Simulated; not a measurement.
# CHBe (doublet): the correlation ladder at scale of all distances = 1.000, 6-31G

Aim: climb from Hartree-Fock through coupled cluster and multireference methods for CHBe (doublet) at one geometry and basis, and see what each rung misses.

Computed with an electronic-structure code, Gaussian basis. Level: 6-31G, core rule «outside noble gas», up to 2 orbitals frozen.

The runs, in order: UHF; CCSD(T) on ROHF; CCSD(T) on UHF; BCCD(T) on ROHF; CISD as a restricted active space (open shells left free, so some higher excitations enter); CCSDT(Q) on ROHF; CCSDT(Q) on UHF; CISDTQ; CCSDTQ on ROHF; CCSDTQ on UHF; CASSCF and MRCISD+Q, 3 electrons in 3 orbitals; CASSCF and NEVPT2, 3 electrons in 3 orbitals; Full CI.

19 further runs of the same task are left out: 7 for a known fault of the program, 9 that didn't finish, 3 set aside as unsound or not needed. Runs told in other sessions of the task aren't counted.

## 1. The geometry

The geometry derives from a PBE0/def2-TZVP stationary point (not a proven minimum). All distances are scaled together.

3 atoms, charge 0, spin multiplicity 2.

Atoms are counted from 1 here; the program's logs count them from 0.

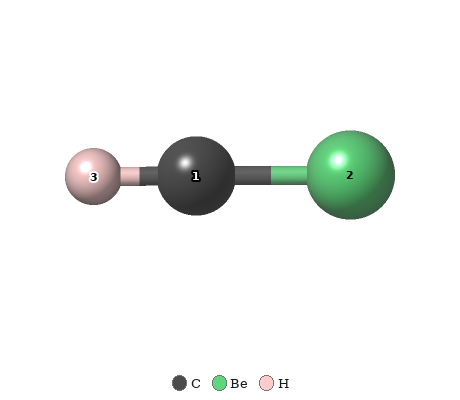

The geometry (carbon dark grey, beryllium green, hydrogen pink); atoms are numbered from 1 in the order of the file.

In the tables R marks a restricted open-shell determinant and U an unrestricted one; 'pair' is the active space of 3 electrons in 3 orbitals; energies count from the table's Hartree-Fock row.

## 2. UHF

in.yaml

```yaml
crystal:
  periodic: [false, false, false]
  atoms:
    - {symbol: C, position_ang: [0.000000, 0.000000, 0.180833]}
    - {symbol: Be, position_ang: [0.000000, 0.000000, -1.443367]}
    - {symbol: H, position_ang: [0.000000, 0.000000, 1.262533]}
basis:
  gaussian: {orbitals: 6-31G}
magnetization: {spin_polarized: true, initial_magnetization: 1}
hamiltonian: {xc: hf}
output: {orbitals: {seedname: orbitals}}
```

Started as:

```console
$ dft run in.yaml --threads 1 --pin off --events-out ev --progress --plain --max-ram 2393MiB
```

The log of the run:

```text
Functional definition: HF
  name "HF"
  cite "Fock, Z. Phys. 61, 126 (1930) doi:10.1007/BF01340294"
  parent pbe
  exchange = exact_x
  correlation = 0
284 factors; integrals over basis functions are off by at most 2.3e-4 eV
mean field evaluation 1: about -1435.3789 eV, gradient 1.6e1 eV
mean field evaluation 2: about -1435.3795 eV, gradient 1.6e1 eV
mean field evaluation 4: about -1437.8367 eV, gradient 2.2e0 eV
mean field evaluation 8: about -1438.0089 eV, gradient 7.1e-1 eV
mean field evaluation 16: about -1440.5245 eV, gradient 2.9e0 eV
mean field evaluation 32: about -1438.6007 eV, gradient 1.4e0 eV
mean field evaluation 64: about -1438.7008 eV, gradient 5.9e-1 eV
mean field evaluation 96: about -1438.7134 eV, gradient 3.9e-2 eV
mean field -1440.68250090 eV, -52.9441053785 hartree, gradient 4.3e-5 eV, S^2 1.767157; 6 other end points of the search recorded, 0 dependent functions left out
reference -1440.68250090 eV, -52.9441053785 hartree; 6, 5 occupied and 14, 15 virtual orbitals, 284 factors
Total energy: -1440.68250090 eV, -52.9441053785 hartree
```

It took 0.18 s on 1 thread of Arm Neoverse V2, shared host.

From the report: ⟨S²⟩ of the determinant 1.767 (pure doublet: 0.75). The determinant of HF (⟨S²⟩ 1.77) is far from a pure spin state, so its energy mixes those of several spin states; that is harmless only where they are near-degenerate.

## 3. CCSD(T) on ROHF

Edit in.yaml of step 2 so:

```diff
@@ -8,4 +8,4 @@
   gaussian: {orbitals: 6-31G}
-magnetization: {spin_polarized: true, initial_magnetization: 1}
-hamiltonian: {xc: hf}
-output: {orbitals: {seedname: orbitals}}
+magnetization: {spin_polarized: false, initial_magnetization: 1}
+correlation: {method: ccsd_t, electrons: outside_noble_gas}
+output: {forces: true}
```

Launched as before.

The log of the run, shortened:

```text
Functional definition: HF
  name "HF"
  cite "Fock, Z. Phys. 61, 126 (1930) doi:10.1007/BF01340294"
  parent pbe
[...]
284 factors; integrals over basis functions are off by at most 2.3e-4 eV
[...]
mean field -1438.69125320 eV, -52.8709283753 hartree, gradient 3.1e-6 eV, S^2 0.750000; 9 other end points of the search recorded, 0 dependent functions left out
[...]
determinant -1438.69125320 eV, -52.8709283753 hartree, with singles and doubles -1441.18435874 eV, -52.9625483139 hartree
determinant -1437.95013499 eV, -52.8436927834 hartree, with singles and doubles -1441.39144815 eV, -52.9701587094 hartree
determinant -1435.47965207 eV, -52.7529042106 hartree, with singles and doubles -1438.14310683 eV, -52.8507843677 hartree
determinant -1438.69125320 eV, -52.8709283753 hartree, with singles and doubles -1441.21995325 eV, -52.9638563879 hartree
[...]
unrestricted determinant -1440.68250090 eV, -52.9441053785 hartree, S^2 1.7672
2 core orbitals not correlated: weight in the atoms' cores, before any rotation towards them, 1.000 or more for the frozen orbitals, at most 0.000 for the correlated occupied ones
reference -1437.95013499 eV, -52.8436927834 hartree; 4, 3 occupied and 14, 15 virtual orbitals, 284 factors
second order -2.88329937 eV of doubles, -0.01681946 eV of singles
cycle   1  -3.44806873 eV  change    1.4e-6 eV  update   4.0e-6
[...]
cycle   5  -3.44806943 eV  change    4.1e-8 eV  update   1.9e-7
perturbative correction -0.14152306 eV, -0.0052008765 hartree
[...]
Total energy: -1441.53972748 eV, -52.9756078741 hartree
Atom 0 at     0.000000     0.000000     0.180833 Å, force     0.000000     0.000000    -2.914103 eV/Å
Atom 1 at     0.000000     0.000000    -1.443367 Å, force    -0.000000    -0.000000     2.557706 eV/Å
Atom 2 at     0.000000     0.000000     1.262533 Å, force    -0.000000    -0.000000     0.356397 eV/Å
Dipole moment:     0.000000     0.000000    -0.653012 e Å
```

It took 1.1 s on 1 thread of Arm Neoverse V2, shared host.

From the report: correlation -3.5896 eV; T1 0.038; largest double amplitude 0.16.

## 4. CCSD(T) on UHF

Edit in.yaml of step 3 so:

```diff
@@ -8,3 +8,3 @@
   gaussian: {orbitals: 6-31G}
-magnetization: {spin_polarized: false, initial_magnetization: 1}
+magnetization: {spin_polarized: true, initial_magnetization: 1}
 correlation: {method: ccsd_t, electrons: outside_noble_gas}
```

Launched as before.

The log of the run, shortened:

```text
Functional definition: HF
  name "HF"
  cite "Fock, Z. Phys. 61, 126 (1930) doi:10.1007/BF01340294"
  parent pbe
[...]
284 factors; integrals over basis functions are off by at most 2.3e-4 eV
[...]
mean field -1440.68250090 eV, -52.9441053785 hartree, gradient 9.7e-7 eV, S^2 1.767157; 11 other end points of the search recorded, 0 dependent functions left out
determinant -1440.68250090 eV, -52.9441053785 hartree, with singles and doubles -1442.65230210 eV, -53.0164942373 hartree
determinant -1439.98178971 eV, -52.9183547170 hartree, with singles and doubles -1442.40871514 eV, -53.0075425816 hartree
determinant -1438.71343898 eV, -52.8717436874 hartree, with singles and doubles -1441.18651282 eV, -52.9626274747 hartree
determinant -1438.39262896 eV, -52.8599541368 hartree, with singles and doubles -1441.38292568 eV, -52.9698455143 hartree
[...]
reference -1440.68250090 eV, -52.9441053785 hartree; 4, 3 occupied and 14, 15 virtual orbitals, 284 factors
second order -1.53452024 eV of doubles, -0.00000000 eV of singles
cycle   1  -2.03844849 eV  change   -1.2e-6 eV  update   1.6e-6
[...]
cycle   3  -2.03845116 eV  change   -8.8e-7 eV  update   8.2e-7
perturbative correction -0.07841402 eV, -0.0028816620 hartree
WARN: the results are in doubt because among natural orbitals full CI differs from the method by +0.261 eV
[...]
Total energy: -1442.79936608 eV, -53.0218987390 hartree
Atom 0 at     0.000000     0.000000     0.180833 Å, force    -0.000000     0.000000     0.049654 eV/Å
Atom 1 at     0.000000     0.000000    -1.443367 Å, force     0.000000    -0.000000    -0.507983 eV/Å
Atom 2 at     0.000000     0.000000     1.262533 Å, force    -0.000000     0.000000     0.458328 eV/Å
Dipole moment:    -0.000000     0.000000     0.188553 e Å
In doubt: among natural orbitals full CI differs from the method by +0.261 eV
```

Run time: 1.4 s. Hardware: 1 thread of Arm Neoverse V2, shared host.

From the report: ⟨S²⟩ of the determinant 1.767 (pure doublet: 0.75); correlation -2.1169 eV; T1 0.020; largest double amplitude 0.16. The determinant of CCSD(T) (⟨S²⟩ 1.77) is far from a pure spin state, so its energy mixes those of several spin states; high orders of coupled cluster remove much of that, low ones don't. The program marks this result as in doubt; its last lines say why.

## 5. BCCD(T) on ROHF

Edit in.yaml of step 4 so:

```diff
@@ -8,4 +8,3 @@
   gaussian: {orbitals: 6-31G}
-magnetization: {spin_polarized: true, initial_magnetization: 1}
-correlation: {method: ccsd_t, electrons: outside_noble_gas}
-output: {forces: true}
+magnetization: {spin_polarized: false, initial_magnetization: 1}
+correlation: {method: bccd_t, electrons: outside_noble_gas}
```

The command is unchanged.

The log of the run, shortened:

```text
Functional definition: HF
  name "HF"
  cite "Fock, Z. Phys. 61, 126 (1930) doi:10.1007/BF01340294"
  parent pbe
[...]
284 factors; integrals over basis functions are off by at most 2.3e-4 eV
[...]
mean field -1438.69125320 eV, -52.8709283753 hartree, gradient 3.1e-6 eV, S^2 0.750000; 9 other end points of the search recorded, 0 dependent functions left out
[...]
determinant -1438.69125320 eV, -52.8709283753 hartree, with singles and doubles -1441.18435874 eV, -52.9625483139 hartree
determinant -1437.95013499 eV, -52.8436927834 hartree, with singles and doubles -1441.39144815 eV, -52.9701587094 hartree
determinant -1435.47965207 eV, -52.7529042106 hartree, with singles and doubles -1438.14310683 eV, -52.8507843677 hartree
determinant -1438.69125320 eV, -52.8709283753 hartree, with singles and doubles -1441.21995325 eV, -52.9638563879 hartree
determinant -1437.95013499 eV, -52.8436927834 hartree, with singles and doubles -1441.39820508 eV, -52.9704070220 hartree
[...]
unrestricted determinant -1440.68250090 eV, -52.9441053785 hartree, S^2 1.7672
2 core orbitals not correlated: weight in the atoms' cores, before any rotation towards them, 1.000 or more for the frozen orbitals, at most 0.000 for the correlated occupied ones
reference -1437.95013499 eV, -52.8436927834 hartree; 4, 3 occupied and 14, 15 virtual orbitals, 284 factors
second order -2.88329937 eV of doubles, -0.01681946 eV of singles
cycle   1  -3.41715832 eV  change    3.1e-2 eV  update   2.4e-2
[...]
cycle  13  -3.41905835 eV  change    7.4e-6 eV  update   7.3e-6
perturbative correction -0.16237706 eV, -0.0059672469 hartree
Total energy: -1441.53157040 eV, -52.9753081070 hartree
```

Run time: 1.1 s. Hardware: 1 thread of Arm Neoverse V2, shared host.

From the report: correlation -3.5814 eV; largest double amplitude 0.16.

## 6. CISD as a restricted active space (open shells left free, so some higher excitations enter)

Edit in.yaml of step 5 so:

```diff
@@ -9,2 +9,2 @@
 magnetization: {spin_polarized: false, initial_magnetization: 1}
-correlation: {method: bccd_t, electrons: outside_noble_gas}
+correlation: {active_space: {ras: {orbitals: [3, 1, 14], electrons: 7, max_holes: 2, max_particles: 2}, fixed_orbitals: true}}
```

Same command.

The log of the run:

```text
Functional definition: HF
  name "HF"
  cite "Fock, Z. Phys. 61, 126 (1930) doi:10.1007/BF01340294"
  parent pbe
  exchange = exact_x
  correlation = 0
284 factors; integrals over basis functions are off by at most 2.3e-4 eV
mean field evaluation 1: about -1435.4537 eV, gradient 2.1e1 eV
mean field evaluation 2: about -1435.4543 eV, gradient 2.1e1 eV
mean field evaluation 4: about -1437.9216 eV, gradient 1.2e1 eV
mean field evaluation 8: about -1438.6908 eV, gradient 2.6e-1 eV
mean field evaluation 16: about -1437.9445 eV, gradient 6.0e-1 eV
mean field evaluation 32: about -1437.9595 eV, gradient 4.2e-3 eV
mean field evaluation 64: about -1437.9698 eV, gradient 1.9e-1 eV
mean field -1438.69125320 eV, -52.8709283753 hartree, gradient 3.1e-6 eV, S^2 0.750000; 8 other end points of the search recorded, 0 dependent functions left out
reference -1438.69125320 eV, -52.8709283753 hartree; 6, 5 occupied and 14, 15 virtual orbitals, 284 factors
state -1441.21067321 eV, -52.9635153529 hartree
Total energy: -1441.21067321 eV, -52.9635153529 hartree
```

It took 0.48 s on 1 thread of Arm Neoverse V2, shared host.

From the report: 980 determinants.

## 7. CCSDT(Q) on ROHF

Edit in.yaml of step 6 so:

```diff
@@ -9,2 +9,2 @@
 magnetization: {spin_polarized: false, initial_magnetization: 1}
-correlation: {active_space: {ras: {orbitals: [3, 1, 14], electrons: 7, max_holes: 2, max_particles: 2}, fixed_orbitals: true}}
+correlation: {method: ccsdt_q, electrons: outside_noble_gas}
```

Launched as before.

The log of the run, shortened:

```text
Functional definition: HF
  name "HF"
  cite "Fock, Z. Phys. 61, 126 (1930) doi:10.1007/BF01340294"
  parent pbe
[...]
439 factors; integrals over basis functions are off by at most 1.5e-7 eV
[...]
mean field -1438.69125401 eV, -52.8709284048 hartree, gradient 3.1e-6 eV, S^2 0.750000; 9 other end points of the search recorded, 0 dependent functions left out
[...]
determinant -1438.69125401 eV, -52.8709284048 hartree, with singles and doubles -1441.18437265 eV, -52.9625488252 hartree
determinant -1437.95012984 eV, -52.8436925939 hartree, with singles and doubles -1441.39145114 eV, -52.9701588191 hartree
determinant -1435.47966151 eV, -52.7529045576 hartree, with singles and doubles -1438.14314568 eV, -52.8507857953 hartree
determinant -1438.69125401 eV, -52.8709284048 hartree, with singles and doubles -1441.21996900 eV, -52.9638569668 hartree
determinant -1437.95012984 eV, -52.8436925939 hartree, with singles and doubles -1441.39820797 eV, -52.9704071279 hartree
[...]
unrestricted determinant -1440.68250844 eV, -52.9441056555 hartree, S^2 1.7672
2 core orbitals not correlated: weight in the atoms' cores, before any rotation towards them, 1.000 or more for the frozen orbitals, at most 0.000 for the correlated occupied ones
reference -1437.95012984 eV, -52.8436925939 hartree; 4, 3 occupied and 14, 15 virtual orbitals, 439 factors
second order -2.88332943 eV of doubles, -0.01681938 eV of singles
cycle   1  -3.13156176 eV  change   -2.3e-1 eV  update   9.6e-2
[...]
cycle  25  -3.62242847 eV  change   -4.5e-7 eV  update   5.3e-7
perturbative correction -0.01277960 eV, -0.0004696416 hartree
Total energy: -1441.58533791 eV, -52.9772840266 hartree
```

It took 3.1 s on 1 thread of Arm Neoverse V2, shared host.

From the report: correlation -3.6352 eV; T1 0.035; largest double amplitude 0.17.

## 8. CCSDT(Q) on UHF

Edit in.yaml of step 7 so:

```diff
@@ -8,3 +8,3 @@
   gaussian: {orbitals: 6-31G}
-magnetization: {spin_polarized: false, initial_magnetization: 1}
+magnetization: {spin_polarized: true, initial_magnetization: 1}
 correlation: {method: ccsdt_q, electrons: outside_noble_gas}
```

Same command.

The log of the run, shortened:

```text
Functional definition: HF
  name "HF"
  cite "Fock, Z. Phys. 61, 126 (1930) doi:10.1007/BF01340294"
  parent pbe
[...]
439 factors; integrals over basis functions are off by at most 1.5e-7 eV
[...]
mean field -1440.68250844 eV, -52.9441056555 hartree, gradient 9.7e-7 eV, S^2 1.767157; 11 other end points of the search recorded, 0 dependent functions left out
determinant -1440.68250844 eV, -52.9441056555 hartree, with singles and doubles -1442.65232232 eV, -53.0164949804 hartree
determinant -1439.98179707 eV, -52.9183549877 hartree, with singles and doubles -1442.40873106 eV, -53.0075431668 hartree
determinant -1438.71343979 eV, -52.8717437172 hartree, with singles and doubles -1441.18652636 eV, -52.9626279722 hartree
determinant -1438.39263102 eV, -52.8599542125 hartree, with singles and doubles -1441.38292987 eV, -52.9698456682 hartree
determinant -1440.68250844 eV, -52.9441056555 hartree, with singles and doubles -1442.72096787 eV, -53.0190176579 hartree
determinant -1439.98179707 eV, -52.9183549877 hartree, with singles and doubles -1442.55594241 eV, -53.0129530842 hartree
2 core orbitals not correlated: weight in the atoms' cores, before any rotation towards them, 1.000 or more for the frozen orbitals, at most 0.000 for the correlated occupied ones
reference -1440.68250844 eV, -52.9441056555 hartree; 4, 3 occupied and 14, 15 virtual orbitals, 439 factors
second order -1.53454095 eV of doubles, -0.00000000 eV of singles
cycle   1  -1.81862820 eV  change   -2.8e-1 eV  update   4.9e-2
[...]
perturbative correction -0.01949189 eV, -0.0007163136 hartree
the amplitudes ended above the screening CCSD energy; trying again from the screening CCSD amplitudes
[...]
cycle   2  -2.31443614 eV  change   -3.9e-8 eV  update   2.5e-7
WARN: the amplitudes ended 0.161 eV above the screening CCSD of this reference; a lower solution may exist
Total energy: -1442.57940163 eV, -53.0138151943 hartree
```

Run time: 6 s. Hardware: 1 thread of Arm Neoverse V2, shared host.

From the report: ⟨S²⟩ of the determinant 1.767 (pure doublet: 0.75); correlation -1.8969 eV; T1 0.009; largest double amplitude 0.38. The determinant of CCSDT(Q) (⟨S²⟩ 1.77) is far from a pure spin state, so its energy mixes those of several spin states; high orders of coupled cluster remove much of that, low ones don't. The report marks this result as in doubt.

## 9. CISDTQ

Edit in.yaml of step 8 so:

```diff
@@ -8,3 +8,3 @@
   gaussian: {orbitals: 6-31G}
-magnetization: {spin_polarized: true, initial_magnetization: 1}
-correlation: {method: ccsdt_q, electrons: outside_noble_gas}
+magnetization: {spin_polarized: false, initial_magnetization: 1}
+correlation: {active_space: {ras: {orbitals: [3, 1, 14], electrons: 7, max_holes: 4, max_particles: 4}, fixed_orbitals: true}}
```

Same command.

The log of the run:

```text
Functional definition: HF
  name "HF"
  cite "Fock, Z. Phys. 61, 126 (1930) doi:10.1007/BF01340294"
  parent pbe
  exchange = exact_x
  correlation = 0
284 factors; integrals over basis functions are off by at most 2.3e-4 eV
mean field evaluation 1: about -1435.4537 eV, gradient 2.1e1 eV
mean field evaluation 2: about -1435.4543 eV, gradient 2.1e1 eV
mean field evaluation 4: about -1437.9216 eV, gradient 1.2e1 eV
mean field evaluation 8: about -1438.6908 eV, gradient 2.6e-1 eV
mean field evaluation 16: about -1437.9445 eV, gradient 6.0e-1 eV
mean field evaluation 32: about -1437.9595 eV, gradient 4.2e-3 eV
mean field evaluation 64: about -1437.9698 eV, gradient 1.9e-1 eV
mean field -1438.69125320 eV, -52.8709283753 hartree, gradient 3.1e-6 eV, S^2 0.750000; 8 other end points of the search recorded, 0 dependent functions left out
reference -1438.69125320 eV, -52.8709283753 hartree; 6, 5 occupied and 14, 15 virtual orbitals, 284 factors
state -1442.56122473 eV, -53.0131472057 hartree
Total energy: -1442.56122473 eV, -53.0131472057 hartree
```

It took 2.4 s on 1 thread of Arm Neoverse V2, shared host.

From the report: 95,280 determinants.

## 10. CCSDTQ on ROHF

Edit in.yaml of step 9 so:

```diff
@@ -9,2 +9,2 @@
 magnetization: {spin_polarized: false, initial_magnetization: 1}
-correlation: {active_space: {ras: {orbitals: [3, 1, 14], electrons: 7, max_holes: 4, max_particles: 4}, fixed_orbitals: true}}
+correlation: {method: ccsdtq, electrons: outside_noble_gas}
```

Same command.

The log of the run, shortened:

```text
Functional definition: HF
  name "HF"
  cite "Fock, Z. Phys. 61, 126 (1930) doi:10.1007/BF01340294"
  parent pbe
[...]
439 factors; integrals over basis functions are off by at most 1.5e-7 eV
[...]
mean field -1438.69125401 eV, -52.8709284048 hartree, gradient 3.1e-6 eV, S^2 0.750000; 9 other end points of the search recorded, 0 dependent functions left out
[...]
determinant -1438.69125401 eV, -52.8709284048 hartree, with singles and doubles -1441.18437265 eV, -52.9625488252 hartree
determinant -1437.95012984 eV, -52.8436925939 hartree, with singles and doubles -1441.39145114 eV, -52.9701588191 hartree
determinant -1435.47966151 eV, -52.7529045576 hartree, with singles and doubles -1438.14314568 eV, -52.8507857953 hartree
determinant -1438.69125401 eV, -52.8709284048 hartree, with singles and doubles -1441.21996900 eV, -52.9638569668 hartree
determinant -1437.95012984 eV, -52.8436925939 hartree, with singles and doubles -1441.39820797 eV, -52.9704071279 hartree
[...]
unrestricted determinant -1440.68250844 eV, -52.9441056555 hartree, S^2 1.7672
2 core orbitals not correlated: weight in the atoms' cores, before any rotation towards them, 1.000 or more for the frozen orbitals, at most 0.000 for the correlated occupied ones
reference -1437.95012984 eV, -52.8436925939 hartree; 4, 3 occupied and 14, 15 virtual orbitals, 439 factors
second order -2.88332943 eV of doubles, -0.01681938 eV of singles
cycle   1  -3.13156176 eV  change   -2.3e-1 eV  update   9.6e-2
[...]
cycle  27  -3.63364391 eV  change   -2.2e-7 eV  update   2.5e-7
Total energy: -1441.58377374 eV, -52.9772265445 hartree
```

Wall time 17 s (1 thread of Arm Neoverse V2, shared host).

From the report: correlation -3.6336 eV; T1 0.035; largest double amplitude 0.17.

[end of part 1 of 2]
